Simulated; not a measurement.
Geometry relaxation, with input and output: Ga4As3 (part 1 of 2)

- system: Ga4As3 (slab, 7 atoms in the cell)
- method: DFT PBEsol, scalar-relativistic, plane waves, PAW, no spin polarisation

The structure derives from an entry of the Crystallography Open Database. The input holds or restrains some coordinates. Forces given for the steps count only the free coordinates. It belongs to a series of runs on one base structure; here: clean surface, atoms relaxed. Figures and captions count atoms from 1; the log counts them from 0 in places.

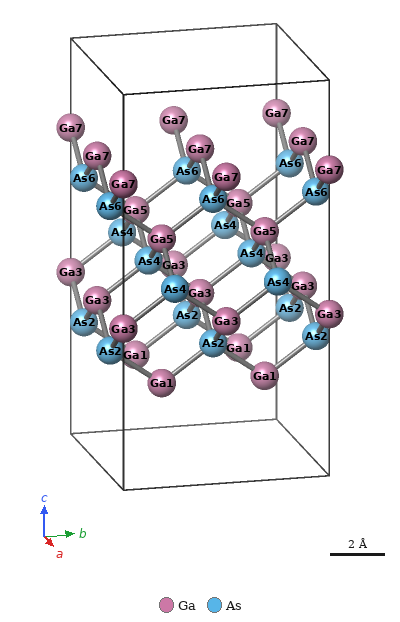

Figure 1. The starting structure (ball-and-stick view of the 2 × 2 repeat of the cell, with the vacuum cut short, seen slightly off an axis; atoms are numbered from 1 in the order of the input). An atom can appear more than once, as a periodic image. Near neighbours in the periodic cell (some may lie outside the picture): Ga has 2 As at 2.45 Å; As has 4 Ga at 2.45 Å; Ga has 4 As at 2.45 Å.

### Results in brief

- outcome: converged under the restraints of the input
- electrons treated: 97
- free energy: −29410.6301 eV
- work function, top face: 4.72 eV
- work function, bottom face: 4.59 eV
- Fermi energy: −0.180 eV
- gap on the k-point mesh: none (metallic)
- final volume: 455.18 Å³
- work function (upper face): 4.72 eV
- largest force (length of the vector) at the end, held atoms and coordinates included: 0.562 eV/Å
- hardware: 1 thread of Intel Xeon (Granite Rapids), 32 GiB of memory available, shared host
- wall time: 73 s
- peak memory: 0.75 GiB

### Input
```yaml
crystal:
  lattice:
    - [3.99776961, 0.0, 0.0]
    - [0.0, 3.99776961, 0.0]
    - [0.0, 0.0, 28.4805502543]
  atoms:
    - { symbol: Ga, position: [0.5, 0.5, 0.3511168117] }
    - { symbol: As, position: [0.5, 0.0, 0.4007445411] }
    - { symbol: Ga, position: [0.0, 0.0, 0.4503722706] }
    - { symbol: As, position: [0.0, 0.5, 0.5] }
    - { symbol: Ga, position: [0.5, 0.5, 0.5496277294] }
    - { symbol: As, position: [0.5, 0.0, 0.5992554589] }
    - { symbol: Ga, position: [0.0, 0.0, 0.6488831883] }
basis:
  ecutwfc: 420.0
  fft_grid_basis: typed
kpoints:
  mp_grid: { grid: [7, 7, 1] }
hamiltonian:
  xc: pbesol
scf:
  occupations: { method: gaussian, width: 0.05 }
output:
  forces: true
  eigenvalues: true
efield:
  axis: 3
  dipole_correction: true
  ramp_width: 0.04
relax:
  adjacent_minimum: "off"
  f_tol: 0.04
  max_steps: 40
  constraints: [{ sites: [0, 1, 2] }]
```

Launched with:
```bash
dft run input.yaml --threads 1 --pin off --max-ram 2211MiB --backend cpu --events-out ev --progress --plain --runs-dir out
```

### Log
```
Engine: dft, x86_64-unknown-linux-gnu
Pseudopotentials: kind: paw
Pseudopotential: Ga, paw, valence charge 13, recommended cutoff 420 eV (normal), Ga.paw
Pseudopotential: As, paw, valence charge 15, recommended cutoff 420 eV (normal), As.paw
Functional definition: PBEsol
  exchange = pbesol_x
  correlation = pbesol_c
Crystal: 7 atoms, lattice volume = 455.181 Å³
Basis set: ecut = 420 eV, 8911 PW (Γ), exchange–correlation on 54×54×384 points (8 copies of the dense FFT grid, shifted against one another)
Bands: 59, of which v1, the nominal top of the filled ones, is band 49 counted from 1 (48 counted from 0)
Symmetry: 4 space group operations
k-points: 16 of 49
Non-local potential: Ga, projectors of the file, l = 0: 2, l = 1: 2, l = 2: 3, l = 3: 1
Non-local potential: As, projectors of the file, l = 0: 2, l = 1: 2, l = 2: 3, l = 3: 1
PAW form: soft (Blöchl's): semilocal exchange-correlation on the pseudo side does not see the compensation charge
PAW frozen core: Ga, regenerated for the run's functional, and the local potential with it (the file was generated under x = pbe(κ = 0.804, μ = 0.2195149727645171), c = pbe(β = 0.06672455060314922))
PAW frozen core: As, regenerated for the run's functional, and the local potential with it (the file was generated under x = pbe(κ = 0.804, μ = 0.2195149727645171), c = pbe(β = 0.06672455060314922))
PAW one-centre angular grid: Ga, 590 points (default); XC on 64 Gauss nodes
PAW one-centre angular grid: As, 590 points (default); XC on 64 Gauss nodes
Initial density: superposition of atomic densities (neutral atoms: chi_scale 0, normalization atom), corrected by the library's trained network
Initial wavefunctions: pseudopotential atomic-orbital guess
Functional: x = pbesol(κ = 0.804, μ = 0.12345679012345678), c = pbesol(β = 0.046)
SCF iter   1: F=—  HF=-29410.598852 eV  |F-HF|=—  |Δ(HF+E_count)|=         —  Δρ=2.89e-3  dr2=1.52e-1  ethr=1.77e-3  p=0.000 e·Å  D=1.22e-13 V/Å  ΔV_dip=-0.00 eV  dr2_dipole=8.15e-8  V_vac-E_F(+/−)=4.53/4.53 eV  ⟨swp⟩=6.9  Hψ=3628  notcnv=0  defer=13
efield: sawtooth ramp at fractional position 0.9800 (placed from the atoms, in the widest stretch of the axis that holds none; the zero of the levels goes with the place), width 0.0400; the density the first Hamiltonian is built on has a dipole p = 0.000 e·Å; the dipole correction subtracts the counter field D = 1.22e-13 V/Å, which shifts the + side's vacuum level by -0.00 eV against the − side's; the planar-averaged density in the ramp window peaks in size at 3.5e-7 e/Å³
preconditioner: auto → LDOS  [insulator: Δε(μ)=0.110 eV  Ē_g=14.178 eV  σ=0.050 eV  W_gap=0.58  n_scr=70 (ndim 8)  ℏωp=14.2 eV  f_vac=0.598  D(μ)=5.70/eV (n_scr^D=12)  ε∞_Penn≈2.0  β→1.0]
SCF iter   2: F=—  HF=-29410.578038 eV  |F-HF|=—  |Δ(HF+E_count)|=   2.08e-2  Δρ=1.16e-3  dr2=1.42e-2  ethr=1.57e-4  p=-0.000 e·Å  D=-7.84e-6 V/Å  ΔV_dip=0.00 eV  dr2_dipole=2.04e-5  V_vac-E_F(+/−)=4.60/4.60 eV  ⟨swp⟩=2.9  Hψ=1396  notcnv=0  defer=59
SCF iter   3: F=—  HF=-29410.577649 eV  |F-HF|=—  |Δ(HF+E_count)|=   3.89e-4  Δρ=6.72e-4  dr2=1.13e-2  ethr=1.46e-5  p=0.000 e·Å  D=2.16e-5 V/Å  ΔV_dip=-0.00 eV  dr2_dipole=1.72e-6  V_vac-E_F(+/−)=4.61/4.61 eV  ⟨swp⟩=2.0  Hψ=1769  notcnv=0  defer=59
SCF iter   4: F=—  HF=-29410.575487 eV  |F-HF|=—  |Δ(HF+E_count)|=   2.16e-3  Δρ=3.61e-4  dr2=2.36e-3  ethr=1.16e-5  p=0.000 e·Å  D=1.40e-5 V/Å  ΔV_dip=-0.00 eV  dr2_dipole=6.69e-8  V_vac-E_F(+/−)=4.62/4.62 eV  ⟨swp⟩=2.0  Hψ=1661  notcnv=0  defer=59
SCF iter   5: F=—  HF=-29410.575050 eV  |F-HF|=—  |Δ(HF+E_count)|=   4.38e-4  Δρ=2.12e-4  dr2=6.08e-4  ethr=2.43e-6  p=0.000 e·Å  D=6.36e-6 V/Å  ΔV_dip=-0.00 eV  dr2_dipole=1.66e-6  V_vac-E_F(+/−)=4.63/4.63 eV  ⟨swp⟩=2.0  Hψ=1663  notcnv=0  defer=59
SCF iter   6: F=—  HF=-29410.574930 eV  |F-HF|=—  |Δ(HF+E_count)|=   1.20e-4  Δρ=1.04e-4  dr2=1.16e-4  ethr=6.27e-7  p=-0.000 e·Å  D=-1.79e-7 V/Å  ΔV_dip=0.00 eV  dr2_dipole=8.20e-10  V_vac-E_F(+/−)=4.64/4.64 eV  ⟨swp⟩=2.0  Hψ=1440  notcnv=0  defer=59
SCF iter   7: F=-29410.574905 eV  HF=-29410.574913 eV  |F-HF|=8.03e-6  |Δ(HF+E_count)|=   1.63e-5  Δρ=3.34e-5  dr2=1.94e-5  ethr=4.12e-8  p=-0.000 e·Å  D=-4.36e-6 V/Å  ΔV_dip=0.00 eV  dr2_dipole=2.39e-9  V_vac-E_F(+/−)=4.64/4.64 eV  ⟨swp⟩=11.5  Hψ=4775  notcnv=0
SCF 1 converged in 7 iterations: F = -29410.574905 eV  dr2 = 1.94e-5
  greatest PAW one-centre occupation: 0.999 electrons in one spin orbital (limit 2), on the As atom at site 5 (counted from 0), in its partial waves of l = 2
relax step   1: F+E_penalty+E_count = -29410.57490538 eV  Δ(F+E_penalty+E_count) = +0.000e0 eV  max|allowed force component| = 6.711e-1 eV/Å  Δτ_max = 0.0000 Å  (7 SCF iters, dr2 threshold 4.00e-5 eV, accepted)
Initial density: handed on by an earlier stage of this run
Initial wavefunctions: those handed on with the density
iter 1 solved again at ethr=4.17e-4 eV; its pass at ethr=3.10e-3 eV (dr2=4.05e-1 eV) is discarded
SCF iter   1: F=—  HF=-29410.633386 eV  |F-HF|=—  |Δ(HF+E_count)|=         —  Δρ=2.07e-3  dr2=4.56e-1  ethr=4.17e-4  p=-0.000 e·Å  D=-4.80e-6 V/Å  ΔV_dip=0.00 eV  dr2_dipole=2.17e-1  V_vac-E_F(+/−)=4.70/4.70 eV  ⟨swp⟩=1.0  Hψ=2796  notcnv=0  defer=52
efield: sawtooth ramp at fractional position 0.9800 (handed on by an earlier solve), width 0.0400; the density the first Hamiltonian is built on has a dipole p = -0.000 e·Å; the dipole correction subtracts the counter field D = -4.80e-6 V/Å, which shifts the + side's vacuum level by +0.00 eV against the − side's; the planar-averaged density in the ramp window peaks in size at 2.4e-6 e/Å³
eigensolver tolerance schedule calibrated: the retry pair's looser diagonalisation under-reported the residual by θ = 0.11 (0.13/decade); ethr = c·dr2/N_el runs at the constant in force after the calibration composes with the one it found (an armed cap, an earlier calibration), c = 6.1e-2
preconditioner: auto → LDOS  [insulator: Δε(μ)=0.068 eV  Ē_g=14.158 eV  σ=0.050 eV  W_gap=0.66  n_scr=70 (ndim 8)  ℏωp=14.2 eV  f_vac=0.596  D(μ)=4.31/eV (n_scr^D=10)  ε∞_Penn≈2.0  β→1.0]
SCF iter   2: F=—  HF=-29410.624241 eV  |F-HF|=—  |Δ(HF+E_count)|=   9.15e-3  Δρ=6.98e-4  dr2=5.43e-2  ethr=2.85e-4  p=-0.011 e·Å  D=-4.19e-3 V/Å  ΔV_dip=0.12 eV  dr2_dipole=2.63e-2  V_vac-E_F(+/−)=4.73/4.61 eV  ⟨swp⟩=2.1  Hψ=980  notcnv=0  defer=54
SCF iter   3: F=—  HF=-29410.623282 eV  |F-HF|=—  |Δ(HF+E_count)|=   9.59e-4  Δρ=3.32e-4  dr2=5.86e-3  ethr=3.40e-5  p=-0.008 e·Å  D=-3.17e-3 V/Å  ΔV_dip=0.09 eV  dr2_dipole=1.58e-3  V_vac-E_F(+/−)=4.72/4.63 eV  ⟨swp⟩=1.5  Hψ=902  notcnv=0  defer=54
SCF iter   4: F=—  HF=-29410.623261 eV  |F-HF|=—  |Δ(HF+E_count)|=   2.12e-5  Δρ=2.18e-4  dr2=1.25e-3  ethr=3.67e-6  p=-0.008 e·Å  D=-3.37e-3 V/Å  ΔV_dip=0.10 eV  dr2_dipole=8.78e-5  V_vac-E_F(+/−)=4.72/4.62 eV  ⟨swp⟩=2.0  Hψ=1128  notcnv=0  defer=56
SCF iter   5: F=—  HF=-29410.623077 eV  |F-HF|=—  |Δ(HF+E_count)|=   1.84e-4  Δρ=1.36e-4  dr2=6.20e-4  ethr=7.83e-7  p=-0.009 e·Å  D=-3.41e-3 V/Å  ΔV_dip=0.10 eV  dr2_dipole=1.06e-4  V_vac-E_F(+/−)=4.72/4.62 eV  ⟨swp⟩=2.0  Hψ=1178  notcnv=0  defer=56
SCF iter   6: F=—  HF=-29410.623005 eV  |F-HF|=—  |Δ(HF+E_count)|=   7.18e-5  Δρ=5.28e-5  dr2=1.09e-4  ethr=3.88e-7  p=-0.008 e·Å  D=-3.31e-3 V/Å  ΔV_dip=0.09 eV  dr2_dipole=1.71e-5  V_vac-E_F(+/−)=4.71/4.61 eV  ⟨swp⟩=2.0  Hψ=1182  notcnv=0  defer=56
SCF iter   7: F=-29410.622988 eV  HF=-29410.622994 eV  |F-HF|=6.45e-6  |Δ(HF+E_count)|=   1.08e-5  Δρ=2.46e-5  dr2=1.03e-5  ethr=1.76e-8  p=-0.008 e·Å  D=-3.22e-3 V/Å  ΔV_dip=0.09 eV  dr2_dipole=5.82e-8  V_vac-E_F(+/−)=4.70/4.61 eV  ⟨swp⟩=11.0  Hψ=4387  notcnv=0
SCF 2 converged in 7 iterations: F = -29410.622988 eV  dr2 = 1.03e-5
  greatest PAW one-centre occupation: 0.999 electrons in one spin orbital (limit 2), on the As atom at site 1 (counted from 0), in its partial waves of l = 2
relax step   2: F+E_penalty+E_count = -29410.62298801 eV  Δ(F+E_penalty+E_count) = -4.808e-2 eV  max|allowed force component| = 2.889e-1 eV/Å  Δτ_max = 0.1270 Å  (7 SCF iters, dr2 threshold 2.81e-5 eV, accepted)
SCF iter   1: F=—  HF=-29410.632642 eV  |F-HF|=—  |Δ(HF+E_count)|=         —  Δρ=1.03e-3  dr2=9.87e-2  ethr=5.24e-4  p=-0.008 e·Å  D=-3.22e-3 V/Å  ΔV_dip=0.09 eV  dr2_dipole=4.50e-2  V_vac-E_F(+/−)=4.74/4.65 eV  ⟨swp⟩=3.0  Hψ=1463  notcnv=0  defer=59
efield: sawtooth ramp at fractional position 0.9800 (handed on by an earlier solve), width 0.0400; the density the first Hamiltonian is built on has a dipole p = -0.008 e·Å; the dipole correction subtracts the counter field D = -3.22e-3 V/Å, which shifts the + side's vacuum level by +0.09 eV against the − side's; the planar-averaged density in the ramp window peaks in size at 1.3e-6 e/Å³
preconditioner: auto → LDOS  [insulator: Δε(μ)=0.055 eV  Ē_g=14.144 eV  σ=0.050 eV  W_gap=0.56  n_scr=70 (ndim 8)  ℏωp=14.2 eV  f_vac=0.595  D(μ)=4.02/eV (n_scr^D=10)  ε∞_Penn≈2.0  β→1.0]
SCF iter   2: F=—  HF=-29410.630092 eV  |F-HF|=—  |Δ(HF+E_count)|=   2.55e-3  Δρ=3.38e-4  dr2=7.71e-3  ethr=1.02e-4  p=-0.014 e·Å  D=-5.58e-3 V/Å  ΔV_dip=0.16 eV  dr2_dipole=3.83e-3  V_vac-E_F(+/−)=4.75/4.59 eV  ⟨swp⟩=1.0  Hψ=1088  notcnv=0  defer=59
SCF iter   3: F=—  HF=-29410.629979 eV  |F-HF|=—  |Δ(HF+E_count)|=   1.13e-4  Δρ=1.78e-4  dr2=1.36e-3  ethr=7.95e-6  p=-0.013 e·Å  D=-5.00e-3 V/Å  ΔV_dip=0.14 eV  dr2_dipole=1.16e-4  V_vac-E_F(+/−)=4.74/4.60 eV  ⟨swp⟩=1.0  Hψ=885  notcnv=0  defer=59
SCF iter   4: F=—  HF=-29410.630037 eV  |F-HF|=—  |Δ(HF+E_count)|=   5.80e-5  Δρ=1.42e-4  dr2=5.01e-4  ethr=1.40e-6  p=-0.013 e·Å  D=-5.01e-3 V/Å  ΔV_dip=0.14 eV  dr2_dipole=1.07e-4  V_vac-E_F(+/−)=4.74/4.59 eV  ⟨swp⟩=2.0  Hψ=1177  notcnv=0  defer=59
SCF iter   5: F=—  HF=-29410.629965 eV  |F-HF|=—  |Δ(HF+E_count)|=   7.23e-5  Δρ=9.23e-5  dr2=1.90e-4  ethr=5.16e-7  p=-0.012 e·Å  D=-4.95e-3 V/Å  ΔV_dip=0.14 eV  dr2_dipole=6.22e-5  V_vac-E_F(+/−)=4.73/4.59 eV  ⟨swp⟩=2.0  Hψ=1392  notcnv=0  defer=59
SCF iter   6: F=—  HF=-29410.629939 eV  |F-HF|=—  |Δ(HF+E_count)|=   2.56e-5  Δρ=2.65e-5  dr2=2.47e-5  ethr=1.96e-7  p=-0.012 e·Å  D=-4.82e-3 V/Å  ΔV_dip=0.14 eV  dr2_dipole=7.88e-6  V_vac-E_F(+/−)=4.73/4.59 eV  ⟨swp⟩=2.2  Hψ=1190  notcnv=0  defer=59
SCF iter   7: F=-29410.629938 eV  HF=-29410.629938 eV  |F-HF|=1.65e-7  |Δ(HF+E_count)|=   1.01e-6  Δρ=9.07e-6  dr2=7.67e-7  ethr=5.38e-9  p=-0.012 e·Å  D=-4.75e-3 V/Å  ΔV_dip=0.14 eV  dr2_dipole=1.37e-8  V_vac-E_F(+/−)=4.72/4.59 eV  ⟨swp⟩=12.9  Hψ=4173  notcnv=0
SCF 3 converged in 7 iterations: F = -29410.629938 eV  dr2 = 7.67e-7
relax step   3: F+E_penalty+E_count = -29410.62993814 eV  Δ(F+E_penalty+E_count) = -6.950e-3 eV  max|allowed force component| = 4.981e-2 eV/Å  Δτ_max = 0.0350 Å  (7 SCF iters, dr2 threshold 5.22e-6 eV, accepted)
SCF iter   1: F=—  HF=-29410.630003 eV  |F-HF|=—  |Δ(HF+E_count)|=         —  Δρ=8.42e-5  dr2=1.61e-4  ethr=1.77e-5  p=-0.012 e·Å  D=-4.75e-3 V/Å  ΔV_dip=0.14 eV  dr2_dipole=5.07e-5  V_vac-E_F(+/−)=4.72/4.59 eV  ⟨swp⟩=2.0  Hψ=1317  notcnv=0  defer=57
efield: sawtooth ramp at fractional position 0.9800 (handed on by an earlier solve), width 0.0400; the density the first Hamiltonian is built on has a dipole p = -0.012 e·Å; the dipole correction subtracts the counter field D = -4.75e-3 V/Å, which shifts the + side's vacuum level by +0.14 eV against the − side's; the planar-averaged density in the ramp window peaks in size at 1.3e-6 e/Å³
preconditioner: auto → LDOS  [metal: Δε(μ)=0.036 eV  Ē_g=14.140 eV  σ=0.050 eV  W_gap=0.38  n_scr=70 (ndim 8)  ℏωp=14.2 eV  f_vac=0.596  D(μ)=5.16/eV (n_scr^D=12)  β→1.0]
SCF iter   2: F=—  HF=-29410.629997 eV  |F-HF|=—  |Δ(HF+E_count)|=   6.20e-6  Δρ=2.83e-5  dr2=5.45e-5  ethr=1.66e-7  p=-0.012 e·Å  D=-4.73e-3 V/Å  ΔV_dip=0.13 eV  dr2_dipole=2.58e-5  V_vac-E_F(+/−)=4.72/4.59 eV  ⟨swp⟩=2.0  Hψ=1226  notcnv=0  defer=55
SCF iter   3: F=—  HF=-29410.630116 eV  |F-HF|=—  |Δ(HF+E_count)|=   1.19e-4  Δρ=1.20e-5  dr2=1.91e-6  ethr=5.61e-8  p=-0.012 e·Å  D=-4.75e-3 V/Å  ΔV_dip=0.14 eV  dr2_dipole=3.57e-8  V_vac-E_F(+/−)=4.72/4.59 eV  ⟨swp⟩=1.8  Hψ=918  notcnv=0  defer=55
SCF iter   4: F=—  HF=-29410.630116 eV  |F-HF|=—  |Δ(HF+E_count)|=   1.36e-7  Δρ=1.08e-5  dr2=1.88e-6  ethr=1.97e-9  p=-0.012 e·Å  D=-4.76e-3 V/Å  ΔV_dip=0.14 eV  dr2_dipole=6.28e-7  V_vac-E_F(+/−)=4.72/4.59 eV  ⟨swp⟩=2.0  Hψ=1435  notcnv=0  defer=55
SCF iter   5: F=—  HF=-29410.630116 eV  |F-HF|=—  |Δ(HF+E_count)|=   3.72e-7  Δρ=4.60e-6  dr2=4.46e-7  ethr=1.94e-9  p=-0.012 e·Å  D=-4.77e-3 V/Å  ΔV_dip=0.14 eV  dr2_dipole=9.02e-8  V_vac-E_F(+/−)=4.72/4.59 eV  ⟨swp⟩=2.0  Hψ=1413  notcnv=0  defer=55
SCF iter   6: F=—  HF=-29410.630115 eV  |F-HF|=—  |Δ(HF+E_count)|=   5.16e-8  Δρ=2.06e-6  dr2=1.02e-7  ethr=4.59e-10  p=-0.012 e·Å  D=-4.78e-3 V/Å  ΔV_dip=0.14 eV  dr2_dipole=7.31e-9  V_vac-E_F(+/−)=4.72/4.59 eV  ⟨swp⟩=2.0  Hψ=1419  notcnv=0  defer=55
SCF iter   7: F=-29410.630115 eV  HF=-29410.630115 eV  |F-HF|=1.05e-8  |Δ(HF+E_count)|=   9.89e-9  Δρ=8.65e-7  dr2=1.97e-8  ethr=1.03e-10  p=-0.012 e·Å  D=-4.78e-3 V/Å  ΔV_dip=0.14 eV  dr2_dipole=2.32e-9  V_vac-E_F(+/−)=4.72/4.59 eV  ⟨swp⟩=9.4  Hψ=3673  notcnv=0
SCF 4 converged in 7 iterations: F = -29410.630115 eV  dr2 = 1.97e-8
relax step   4: F+E_penalty+E_count = -29410.63011549 eV  Δ(F+E_penalty+E_count) = -1.773e-4 eV  max|allowed force component| = 2.255e-3 eV/Å  Δτ_max = 0.0041 Å  (7 SCF iters, accepted)
```
